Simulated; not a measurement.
# NaHF₂: infrared lines

NaHF₂ (space group R3̄m, No. 166), a = 3.479 Å and c = 13.730 Å. Zone-centre modes computed with PBEsol by linear response (a plane-wave cutoff of 420 eV and 9 × 9 × 9 k-points), at the computed lattice constants. Each line is drawn with a width of 8 cm⁻¹, chosen for the plot; the lines are those of transverse modes, and the longitudinal ones of polar modes lie higher.

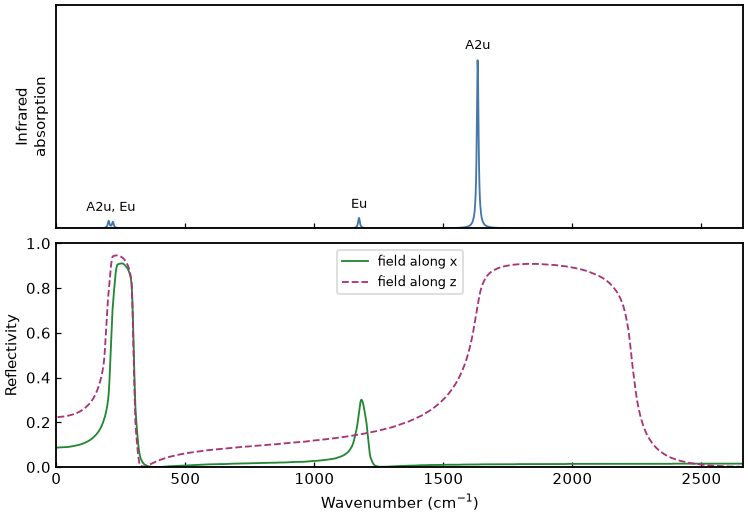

Of the 12 modes at the zone centre three are acoustic. The other 9 lie at six frequencies. The strongest infrared line is the A2u one at 1632.8 cm⁻¹. With the field along x more than 80 % of the light is reflected from about 225 to 290 cm⁻¹: the reststrahlen band. The reflectivity treats each mode as an oscillator whose damping is assumed to be 2 % of its frequency.

| frequency (cm⁻¹) | modes | symmetry | infrared (strongest = 100) |
| --- | --- | --- | --- |
| 151.2 | 2 | Eg | 0 |
| 202.7 | 1 | A2u | 4.3 |
| 219.1 | 2 | Eu | 3.7 |
| 652.2 | 1 | A1g | 0 |
| 1172.9 | 2 | Eu | 6.3 |
| 1632.8 | 1 | A2u | 100 |

The run (DFPT phonons, PBEsol, NaHF2, 4 atoms, k-mesh 9×9×9, cutoff 420 eV) took 2.6 min on 2 threads of Arm Neoverse N1, shared host.
